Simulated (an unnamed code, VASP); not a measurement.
# Cross-check of B (Boron) between VASP and the unnamed code

Wanted: the spread between two codes on one cell, functional and k mesh.

Method: plane waves, with VASP 6.6.1 beside it; single point at PBEsol, single point at r2SCAN and single point at PBE, in the unnamed code.

## 1. The structure

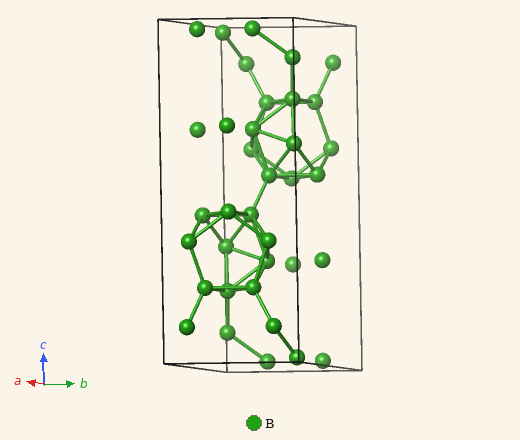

Start, viewed slightly off an axis; boron green. This picture shows the conventional cell, with its axes. Bonds to atoms that aren't drawn are left out.

Coordinates:

```xyz
12
Lattice="2.4590 1.4197 4.1935 -2.4590 1.4197 4.1935 0.0000 -2.8394 4.1935" Properties=species:S:1:pos:R:3 pbc="T T T"
B     0.0000    1.1625    8.0810
B    -1.0067   -0.5812    8.0810
B     1.0067   -0.5812    8.0810
B     1.0067    0.5812    4.4995
B     0.0000   -1.1625    4.4995
B    -1.0067    0.5812    4.4995
B     0.0000    1.8269    9.7541
B    -1.5821   -0.9134    9.7541
B     1.5821   -0.9134    9.7541
B     1.5821    0.9134    2.8264
B     0.0000   -1.8269    2.8264
B    -1.5821    0.9134    2.8264
```

## 2. VASP: single point, PBEsol

A single point gives forces, pressure and levels at one fixed geometry, so differences don't come from the geometry; what else differs is listed under the comparison.

Lines of VASP's logs that name or quote its potential files are left out.

INCAR reads:

```
SYSTEM = B
PREC = Accurate
ENCUT = 420
EDIFF = 1E-05
NELM = 100
ISMEAR = 0
SIGMA = 0.05
LREAL = .FALSE.
ALGO = Normal
GGA = PS
NBANDS = 30
LORBIT = 11
LWAVE = .FALSE.
LCHARG = .FALSE.
KPAR = 16
```

POSCAR reads:

```
B
1.0
    2.4589500000      1.4196754444      4.1935000000
   -2.4589500000      1.4196754444      4.1935000000
    0.0000000000     -2.8393508888      4.1935000000
B
12
Direct
    0.7788200000      0.7788200000      0.3694000000
    0.3694000000      0.7788200000      0.7788200000
    0.7788200000      0.3694000000      0.7788200000
    0.6306000000      0.2211800000      0.2211800000
    0.2211800000      0.2211800000      0.6306000000
    0.2211800000      0.6306000000      0.2211800000
    0.9898100000      0.9898100000      0.3463900000
    0.3463900000      0.9898100000      0.9898100000
    0.9898100000      0.3463900000      0.9898100000
    0.6536100000      0.0101900000      0.0101900000
    0.0101900000      0.0101900000      0.6536100000
    0.0101900000      0.6536100000      0.0101900000
```

KPOINTS reads:

```
Automatic mesh
0
Gamma
6 6 6
0 0 0
```

PAW data sets: B (PBE family, release 64).

Started as:

```bash
$ mpirun -np 16 vasp_std
```

Numbers of over 12 decimals in the logs are rounded to 6 here.

What it wrote:

```text
[banner, memory and clock lines left out]
running   16 mpi-ranks, on    1 nodes
 distrk:  each k-point on    1 cores,   16 groups
 distr:  one band on    1 cores,    1 groups

 POSCAR found type information on POSCAR B
 POSCAR found :  1 types and      12 ions
|                                                                             |
|           W    W    AA    RRRRR   N    N  II  N    N   GGGG   !!!           |
|           W    W   A  A   R    R  NN   N  II  NN   N  G    G  !!!           |
|           W    W  A    A  R    R  N N  N  II  N N  N  G       !!!           |
|           W WW W  AAAAAA  RRRRR   N  N N  II  N  N N  G  GGG   !            |
|           WW  WW  A    A  R   R   N   NN  II  N   NN  G    G                |
|           W    W  A    A  R    R  N    N  II  N    N   GGGG   !!!           |
|                                                                             |
|     For optimal performance we recommend to set                             |
|       NCORE = 2 up to number-of-cores-per-socket                            |
|     NCORE specifies how many cores store one orbital (NPAR=cpu/NCORE).      |
|     This setting can greatly improve the performance of VASP for DFT.       |
|     The default, NCORE=1 might be grossly inefficient on modern             |
|     multi-core architectures or massively parallel machines. Do your        |
|     Unfortunately you need to use the default for GW and RPA                |
|     calculations (for HF NCORE is supported but not extensively tested      |
|     yet).                                                                   |
|                                                                             |

|                                                                             |
|               ----> ADVICE to this user running VASP <----                  |
|                                                                             |
|     You enforced a specific xc type in the INCAR file but a different       |
|     [... a line on the potential file left out ...]
|     I HOPE YOU KNOW WHAT YOU ARE DOING!                                     |
|                                                                             |

 LDA part: xc-table for (Slater+PW92), standard interpolation
 POSCAR, INCAR and KPOINTS ok, starting setup
 FFT: planning ... GRIDC
 FFT: planning ... GRID_SOFT
 FFT: planning ... GRID
 WAVECAR not read
 entering main loop
       N       E                     dE             d eps       ncg     rms          rms(c)
DAV:   1     0.479327615961E+02    0.47933E+02   -0.14496E+04  1920   0.924E+02
DAV:   2    -0.843401677828E+02   -0.13227E+03   -0.12567E+03  2428   0.191E+02
DAV:   3    -0.888786051616E+02   -0.45384E+01   -0.45055E+01  2576   0.323E+01
DAV:   4    -0.889089116900E+02   -0.30307E-01   -0.30276E-01  2512   0.277E+00
DAV:   5    -0.889092344128E+02   -0.32272E-03   -0.32267E-03  2520   0.277E-01    0.110E+01
DAV:   6    -0.852426266143E+02    0.36666E+01   -0.42903E+00  2242   0.103E+01    0.603E+00
DAV:   7    -0.844582739221E+02    0.78435E+00   -0.20589E+00  2412   0.679E+00    0.198E+00
DAV:   8    -0.844220739238E+02    0.36200E-01   -0.27402E-01  2292   0.265E+00    0.461E-01
DAV:   9    -0.844214392189E+02    0.63470E-03   -0.26748E-02  2314   0.883E-01    0.157E-01
DAV:  10    -0.844212306920E+02    0.20853E-03   -0.38673E-03  2302   0.341E-01    0.422E-02
DAV:  11    -0.844212444165E+02   -0.13724E-04   -0.25018E-04  2376   0.857E-02    0.168E-02
DAV:  12    -0.844212281413E+02    0.16275E-04   -0.55736E-05  2424   0.402E-02    0.567E-03
DAV:  13    -0.844212314914E+02   -0.33501E-05   -0.11307E-05  1768   0.164E-02
   1 F= -.84421231E+02 E0= -.84421231E+02  d E =-.852255E-18
```

From OUTCAR (step 2):

```text
ion  position               nearest neighbor table
   1  0.779  0.779  0.369-   4 1.79   6 1.79   7 1.80  10 1.81  12 1.81   3 2.01   2 2.01
   2  0.369  0.779  0.779-   6 1.79   5 1.79   8 1.80  12 1.81  11 1.81   1 2.01   3 2.01
   3  0.779  0.369  0.779-   4 1.79   5 1.79   9 1.80  10 1.81  11 1.81   1 2.01   2 2.01
   4  0.631  0.221  0.221-   3 1.79   1 1.79  10 1.80   9 1.81   7 1.81   5 2.01   6 2.01
   5  0.221  0.221  0.631-   2 1.79   3 1.79  11 1.80   9 1.81   8 1.81   6 2.01   4 2.01
   6  0.221  0.631  0.221-   2 1.79   1 1.79  12 1.80   8 1.81   7 1.81   5 2.01   4 2.01
   7  0.990  0.990  0.346-  11 1.67   9 1.75   8 1.75   1 1.80   6 1.81   4 1.81
   8  0.346  0.990  0.990-  10 1.67   7 1.75   9 1.75   2 1.80   6 1.81   5 1.81
   9  0.990  0.346  0.990-  12 1.67   7 1.75   8 1.75   3 1.80   4 1.81   5 1.81
  10  0.654  0.010  0.010-   8 1.67  11 1.75  12 1.75   4 1.80   3 1.81   1 1.81
  11  0.010  0.010  0.654-   7 1.67  10 1.75  12 1.75   5 1.80   2 1.81   3 1.81
  12  0.010  0.654  0.010-   9 1.67  11 1.75  10 1.75   6 1.80   2 1.81   1 1.81

  LATTYP: Found a trigonal (rhomboedric) cell.
 ALAT       =     5.0643218421
 COS(alpha) =     0.5284944640

 Subroutine GETGRP returns: Found 12 space group operations
 (whereof 12 operations were pure point group operations)

The static configuration has the point symmetry D_3d.

 Found     32 irreducible k-points:

   k-points           NKPTS =     32   k-points in BZ     NKDIM =     32   number of bands    NBANDS=     30

   dimension x,y,z NGX =    36 NGY =   36 NGZ =   36
   dimension x,y,z NGXF=    72 NGYF=   72 NGZF=   72

   ENCUT  =  420.0 eV  30.87 Ry    5.56 a.u.   8.46  8.46  8.46*2*pi/ulx,y,z

   NELECT =      36.0000    total number of electrons

 k-points in reciprocal lattice and weights: Automatic mesh
   0.00000000  0.00000000  0.00000000       0.005
   0.16666667 -0.00000000  0.00000000       0.028
   0.33333333 -0.00000000  0.00000000       0.028
   0.50000000  0.00000000 -0.00000000       0.014
   0.16666667  0.16666667  0.00000000       0.028
   0.33333333  0.16666667 -0.00000000       0.056
   0.50000000  0.16666667  0.00000000       0.056
  -0.33333333  0.16666667 -0.00000000       0.056
  -0.16666667  0.16666667  0.00000000       0.028
[...]
-0.33333333  0.50000000  0.33333333       0.028
   0.50000000  0.50000000  0.50000000       0.005

 average (electrostatic) potential at core
       1 -27.1192       2 -27.1192       3 -27.1192       4 -27.1192       5 -27.1192
       6 -27.1192       7 -25.6570       8 -25.6570       9 -25.6570      10 -25.6570
      11 -25.6570      12 -25.6570

 E-fermi :   6.0933

 k-point     1 :       0.0000    0.0000    0.0000
  band No.  band energies     occupation
    ...
     14       1.3487      2.00000
     15       4.4146      2.00000
     16       4.9599      2.00000
     17       4.9599      2.00000
     18       5.4468      2.00000
     19       7.2093      0.00000
     20      10.2563      0.00000
     21      10.2563      0.00000
     22      10.4690      0.00000
     23      10.4690      0.00000
    ...

 k-point     2 :       0.1667   -0.0000    0.0000
  band No.  band energies     occupation
    ...
     14       2.0774      2.00000
     15       4.0959      2.00000
     16       4.4760      2.00000
     17       4.5800      2.00000
     18       5.1166      2.00000
     19       7.4577      0.00000
     20       9.2366      0.00000
     21       9.7075      0.00000
     22      11.0100      0.00000
     23      11.4799      0.00000
    ...

 k-point     3 :       0.3333   -0.0000    0.0000
  band No.  band energies     occupation
    ...
     14       2.6383      2.00000
     15       3.2791      2.00000
     16       3.4354      2.00000
     17       3.7650      2.00000
     18       5.1825      2.00000
     19       7.8040      0.00000
     20       9.3906      0.00000
     21       9.5983      0.00000
     22      10.0778      0.00000
     23      11.0596      0.00000
    ...

  Total       -2.7613787     -2.7613787     -2.2498400      0.0000000      0.0000000      0.0000000
  in kB      -50.3697604    -50.3697604    -41.0388841      0.0000000      0.0000000      0.0000000
  external PRESSURE =     -47.2594683 kB  Pullay stress =       0.0000000 kB

  energy-cutoff  :      420.00
  volume of cell :       87.83
      direct lattice vectors                 reciprocal lattice vectors
     2.458950000  1.419675444  4.193500000     0.203338823  0.117397724  0.079488097
    -2.458950000  1.419675444  4.193500000    -0.203338823  0.117397724  0.079488097
     0.000000000 -2.839350889  4.193500000     0.000000000 -0.234795449  0.079488097

 POSITION                                       TOTAL-FORCE (eV/Angst)
 -----------------------------------------------------------------------------------
      0.00000      1.16249      8.08104         0.000000      0.052977      0.032317
     -1.00674     -0.58124      8.08104        -0.045880     -0.026489      0.032317
      1.00674     -0.58124      8.08104         0.045880     -0.026489      0.032317
      1.00674      0.58124      4.49946         0.045880      0.026489     -0.032317
      0.00000     -1.16249      4.49946         0.000000     -0.052977     -0.032317
     -1.00674      0.58124      4.49946        -0.045880      0.026489     -0.032317
      0.00000      1.82690      9.75412         0.000000      0.120054     -0.185839
     -1.58214     -0.91345      9.75412        -0.103970     -0.060027     -0.185839
      1.58214     -0.91345      9.75412         0.103970     -0.060027     -0.185839
      1.58214      0.91345      2.82638         0.103970      0.060027      0.185839
      0.00000     -1.82690      2.82638         0.000000     -0.120054      0.185839
     -1.58214      0.91345      2.82638        -0.103970      0.060027      0.185839
 -----------------------------------------------------------------------------------
    total drift:                               -0.000000      0.000000      0.000000

  FREE ENERGIE OF THE ION-ELECTRON SYSTEM (eV)
  ---------------------------------------------------
  free  energy   TOTEN  =       -84.4212314914 eV

  energy  without entropy=      -84.4212314914  energy(sigma->0) =      -84.42123149

 total charge
# of ion       s       p       d       tot
------------------------------------------
    1        0.652   1.274   0.000   1.926
    2        0.652   1.274   0.000   1.926
    3        0.652   1.274   0.000   1.926
    4        0.652   1.274   0.000   1.926
    5        0.652   1.274   0.000   1.926
    6        0.652   1.274   0.000   1.926
    7        0.701   1.384   0.000   2.085
    8        0.701   1.384   0.000   2.085
    9        0.701   1.384   0.000   2.085
   10        0.701   1.384   0.000   2.085
   11        0.701   1.384   0.000   2.085
   12        0.701   1.384   0.000   2.085
--------------------------------------------------
tot          8.119  15.947   0.000  24.066

[... 3 further parts left out ...]
```

The run ends at a pressure of -4.73 GPa, with forces up to 0.22 eV/Å.

## 3. The unnamed code: single point, PBEsol

The unnamed code runs on its default PAW (the set named soft_2) files.

The same cell, functional, mesh and smearing now go to the unnamed code, which takes its cutoff from its data sets.

input.yaml reads:

```yaml
crystal:
  lattice:
    - [2.45895, 1.4196754444, 4.1935]
    - [-2.45895, 1.4196754444, 4.1935]
    - [0.0, -2.8393508888, 4.1935]
  atoms:
    - { symbol: B, position: [0.77882, 0.77882, 0.3694] }
    - { symbol: B, position: [0.3694, 0.77882, 0.77882] }
    - { symbol: B, position: [0.77882, 0.3694, 0.77882] }
    - { symbol: B, position: [0.6306, 0.22118, 0.22118] }
    - { symbol: B, position: [0.22118, 0.22118, 0.6306] }
    - { symbol: B, position: [0.22118, 0.6306, 0.22118] }
    - { symbol: B, position: [0.98981, 0.98981, 0.34639] }
    - { symbol: B, position: [0.34639, 0.98981, 0.98981] }
    - { symbol: B, position: [0.98981, 0.34639, 0.98981] }
    - { symbol: B, position: [0.65361, 0.01019, 0.01019] }
    - { symbol: B, position: [0.01019, 0.01019, 0.65361] }
    - { symbol: B, position: [0.01019, 0.65361, 0.01019] }
hamiltonian:
  xc: pbesol
  pseudopotentials: { kind: paw }
kpoints:
  mp_grid: { grid: [6, 6, 6] }
scf:
  occupations: { method: gaussian, width: 0.05 }
  n_extra_bands: 7
output:
  forces: true
  stress: true
  eigenvalues: true
```

Started as:

```bash
$ dft run input.yaml --threads 4 --pin off --max-ram 9216MiB --backend cpu --events-out ev --progress --plain --runs-dir out
```

What it wrote:

```text
scf.n_extra_bands = 7 over 18 filled bands (N_el = 36.0): the run solves 25 bands
Engine: dft, aarch64-unknown-linux-gnu
Pseudopotentials: kind: paw
Pseudopotential: B, paw, valence charge 3, recommended cutoff 420 eV (normal), B.paw
Functional definition: PBEsol
  exchange = pbesol_x
  correlation = pbesol_c
Crystal: 12 atoms, lattice volume = 87.835 Å³
Basis set: ecut = 420 eV, 1731 PW (Γ), exchange–correlation on 72×72×72 points (8 copies of the dense FFT grid, shifted against one another)
Bands: 25, of which v1, the nominal top of the filled ones, is band 18 counted from 1 (17 counted from 0)
Symmetry: 12 space group operations
Space group: R-3m (ITA 166), of the structure as read, at distance tolerance 4.4e-5 Å
k-points: 32 of 216
Non-local potential: B, projectors of the file, l = 0: 2, l = 1: 2, l = 2: 1
PAW form: soft (Blöchl's): semilocal exchange-correlation on the pseudo side does not see the compensation charge
PAW frozen core: B, regenerated for the run's functional, and the local potential with it (the file was generated under x = pbe(κ = 0.804, μ = 0.219515), c = pbe(β = 0.066725))
PAW one-centre angular grid: B, 110 points (default); XC on 64 Gauss nodes
Initial density: superposition of atomic densities (neutral atoms: chi_scale 0, normalization atom), corrected by the library's trained network
Initial wavefunctions: pseudopotential atomic-orbital guess
Functional: x = pbesol(κ = 0.804, μ = 0.123457), c = pbesol(β = 0.046)
SCF iter   1: F=—  HF=-1831.993571 eV  |F-HF|=—  |Δ(HF+E_count)|=         —  Δρ=6.43e-3  dr2=3.12e-2  ethr=1.77e-3  ⟨swp⟩=6.8  Hψ=4297  notcnv=0  defer=2
preconditioner: auto → none  [insulator: Δε(μ)=1.447 eV  Ē_g=10.660 eV  σ=0.050 eV  W_gap=1.00  n_scr=14 (ndim 8)  ℏωp=23.8 eV  f_vac=0.000  D(μ)=0.00/eV (n_scr^D=0)  ε∞_Penn≈6.0]
SCF iter   2: F=—  HF=-1831.983974 eV  |F-HF|=—  |Δ(HF+E_count)|=   9.60e-3  Δρ=2.72e-3  dr2=3.90e-3  ethr=8.67e-5  ⟨swp⟩=2.5  Hψ=1619  notcnv=0  defer=26
SCF iter   3: F=—  HF=-1831.983199 eV  |F-HF|=—  |Δ(HF+E_count)|=   7.75e-4  Δρ=4.89e-4  dr2=2.68e-4  ethr=1.08e-5  ⟨swp⟩=2.8  Hψ=1452  notcnv=0  defer=26
SCF iter   4: F=—  HF=-1831.983161 eV  |F-HF|=—  |Δ(HF+E_count)|=   3.81e-5  Δρ=2.43e-4  dr2=6.39e-5  ethr=7.44e-7  ⟨swp⟩=2.0  Hψ=1271  notcnv=0  defer=26
SCF iter   5: F=—  HF=-1831.983146 eV  |F-HF|=—  |Δ(HF+E_count)|=   1.44e-5  Δρ=8.17e-5  dr2=5.55e-6  ethr=1.77e-7  ⟨swp⟩=2.6  Hψ=1203  notcnv=0  defer=26
SCF iter   6: F=—  HF=-1831.983145 eV  |F-HF|=—  |Δ(HF+E_count)|=   6.70e-7  Δρ=1.64e-5  dr2=2.12e-7  ethr=1.54e-8  ⟨swp⟩=2.3  Hψ=1201  notcnv=0  defer=26
SCF iter   7: F=-1831.983145 eV  HF=-1831.983145 eV  |F-HF|=1.15e-9  |Δ(HF+E_count)|=   1.38e-8  Δρ=2.82e-6  dr2=5.20e-9  ethr=2.78e-10  ⟨swp⟩=9.4  Hψ=3584  notcnv=0
SCF 1 converged in 7 iterations: F = -1831.983145 eV  dr2 = 5.20e-9
  greatest PAW one-centre occupation: 0.545 electrons in one spin orbital (limit 2), on the B atom at site 11 (counted from 0), in its partial waves of l = 0
SCF converged after 7 iterations
Free energy (F): -1831.983145 eV
Harris-Foulkes:  -1831.983145 eV  (|F-HF|=1.15e-9)
Internal energy: -1831.983145 eV  (E = F + TS)
E sigma→0 (E₀):  -1831.983145 eV
Fermi energy:    9.641596 eV
--- Per-component energies (eV) ---
  E_band       = 88.900687
  E_kinetic    = 593.764392
  E_local      = -367.563366  (includes V_loc(G=0)·N_el)
  E_nonlocal   = 135.481345
  E_hartree    = 109.839351
  E_xc         = -386.129895
  E_vxc        = -460.153147  (∫ρ·V_xc dr)
  E_paw        = -905.573440  (= ΣΔE_a)
  E_vpaw       = -32.307431  (= ΣTr[D̂ρ^β])
  E_aug_tail   = -0.000034  (compensation charges beyond the density's cutoff)
  E_ewald      = -1011.978030
  E_core_change = 0.176531  (= ΣΔE_core)
  E_smearing   = -0.000000  (= −TS)
  E_closure    = 0.000000  (closes the sum)
  Σ components = -1831.983145   (vs F -1831.983145, Δ=0.00e0)
--- Forces (eV/Å), atoms counted from 1 ---
  atom   1  B      0.00000000     0.08910000     0.04199938
  atom   2  B     -0.07716286    -0.04455000     0.04199938
  atom   3  B      0.07716286    -0.04455000     0.04199938
  atom   4  B      0.07716286     0.04455000    -0.04199938
  atom   5  B      0.00000000    -0.08910000    -0.04199938
  atom   6  B     -0.07716286     0.04455000    -0.04199938
  atom   7  B      0.00000000     0.12388578    -0.17723620
  atom   8  B     -0.10728823    -0.06194289    -0.17723620
  atom   9  B      0.10728823    -0.06194289    -0.17723620
  atom  10  B      0.10728823     0.06194289     0.17723620
  atom  11  B      0.00000000    -0.12388578     0.17723620
  atom  12  B     -0.10728823     0.06194289     0.17723620
  max |Σ_I F_I| component: 8.33e-17 eV/Å
--- Stress (GPa, compression-positive) ---
       -5.493058      -0.000000      -0.000000
       -0.000000      -5.493058       0.000000
       -0.000000       0.000000      -4.686878
  P = ⅓ Tr σ = -5.2243 GPa (-52.243 kbar)
--- Band table (eV; the first three rows and the last of 32) ---
  k-point 0: bands = [... 14 lower, 7.5474, 8.0824, 8.0824, 8.5802, 10.3439, 13.3956, 13.3956, 13.6050, ... 3 higher]
  k-point 1: bands = [... 14 lower, 7.2254, 7.6081, 7.7069, 8.2409, 10.5932, 12.3738, 12.8457, 14.1474, ... 3 higher]
  k-point 2: bands = [... 14 lower, 6.4072, 6.5723, 6.8974, 8.3049, 10.9402, 12.5253, 12.7353, 13.2141, ... 3 higher]
  k-point 31: bands = [... 14 lower, 5.9624, 7.0745, 7.0745, 8.9400, 11.5040, 11.6538, 11.6538, 13.7749, ... 3 higher]
```

Elapsed: 1.3 s, on 4 threads of Arm Neoverse V2, shared host; peak memory 0.39 GiB.

In the SCF lines HF is the Harris–Foulkes energy and dr2 the Hartree energy of the density residual, in eV; the loop may stop once dr2 is under the threshold and the program's other checks hold. Hψ counts applications of the Hamiltonian.

The run ends at a pressure of -5.22 GPa, with forces up to 0.22 eV/Å.

## 4. Side by side

Known differences besides the PAW data sets themselves: the unnamed code makes its cores anew for this functional, VASP keeps those of its PBE data sets; VASP leaves aspherical gradient terms in its spheres out (LASPH is not set), the unnamed code keeps them. Total energies have different zeros and are not compared.

The two programs side by side:

| quantity | unnamed code | VASP | difference |
| --- | --- | --- | --- |
| pressure (GPa) | -5.22 | -4.73 | -0.50 |
| gap on the k mesh (eV) | 1.404 | 1.402 | +0.002 |

Forces on 10 of the 12 atoms, picked by the larger force of the two programs (eV/Å; atoms numbered as in POSCAR):

| atom | unnamed code x, y, z | VASP x, y, z |
| --- | --- | --- |
| B2 | -0.077, -0.045, 0.042 | -0.046, -0.026, 0.032 |
| B3 | 0.077, -0.045, 0.042 | 0.046, -0.026, 0.032 |
| B4 | 0.077, 0.045, -0.042 | 0.046, 0.026, -0.032 |
| B6 | -0.077, 0.045, -0.042 | -0.046, 0.026, -0.032 |
| B7 | 0.000, 0.124, -0.177 | 0.000, 0.120, -0.186 |
| B8 | -0.107, -0.062, -0.177 | -0.104, -0.060, -0.186 |
| B9 | 0.107, -0.062, -0.177 | 0.104, -0.060, -0.186 |
| B10 | 0.107, 0.062, 0.177 | 0.104, 0.060, 0.186 |
| B11 | 0.000, -0.124, 0.177 | 0.000, -0.120, 0.186 |
| B12 | -0.107, 0.062, 0.177 | -0.104, 0.060, 0.186 |

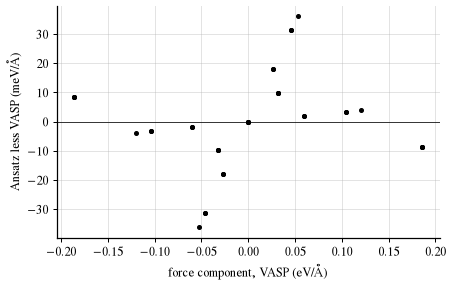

Difference of the force components against their size.

The forces differ by 16 meV/Å r.m.s., which is 16.8 % of the r.m.s. force of 0.09 eV/Å (both taken over all components). The unnamed code's pressure holds a Pulay correction of 0.34 GPa; VASP's holds none.

[end of part 1 of 2]

[Lines on the potential files, build, host, timing and source positions are cut from VASP's logs without a mark.]

[Logs are printed without paths, hosts, clocks, repeated set-up lines and the standing remarks that a program may print on its own settings, such as how far it seeks lower states.]

[Hosts, paths, dates, database ids (printed as entryN), source tags and the programs' standing remarks are cut or masked in the printed files.]
